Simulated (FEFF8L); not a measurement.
# Ti₃C₂Ge: extended fine structure at the Ge K edge

Ti₃C₂Ge (space group P6₃/mmc, No. 194), with a = 3.092 Å and c = 17.814 Å. The EXAFS of the Ge atoms was computed with FEFF from the structure: scattering paths within 5.7 Å, amplitude factor 1. Left: the oscillations, weighted by k². Right: the size of their Fourier transform over k from 3 to 14.5 1/Å. Ticks at the foot mark the neighbours' distances.

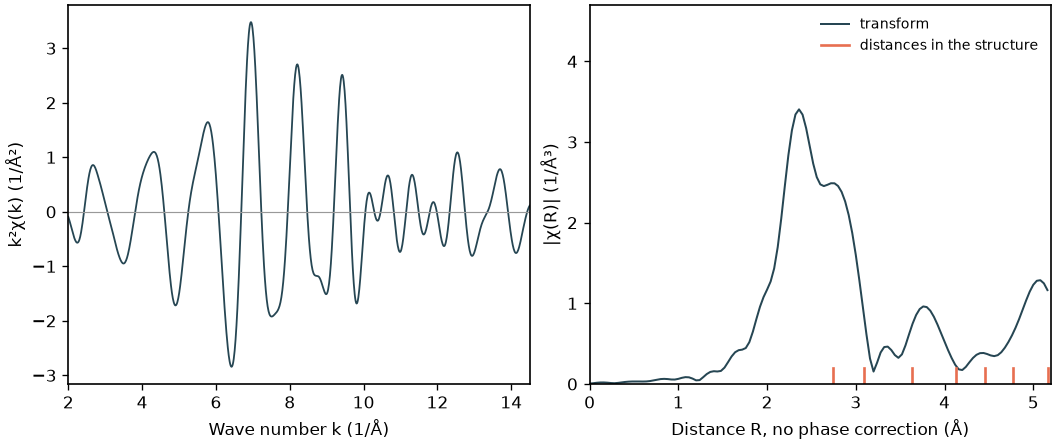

The nearest neighbours are six Ti at 2.74 Å, six Ge at 3.09 Å, six C at 3.64 Å and six Ti at 4.13 Å. The transform's peaks needn't stand at these distances: no phase correction is made, shells interfere, scattering over several neighbours adds peaks of its own, and a heavy neighbour alone can give two peaks. The damping is that of 300 K in a Debye model with an assumed Debye temperature of 510 K. One Debye temperature serves for all pairs, so stiff bonds are damped too much and soft ones too little. The cell comes from a calculation, not from diffraction.

The run (FEFF8L, EXAFS paths, Ti3GeC2, core hole full) took 21 s on 1 thread of Intel Xeon 6975P-C (Granite Rapids), shared host.
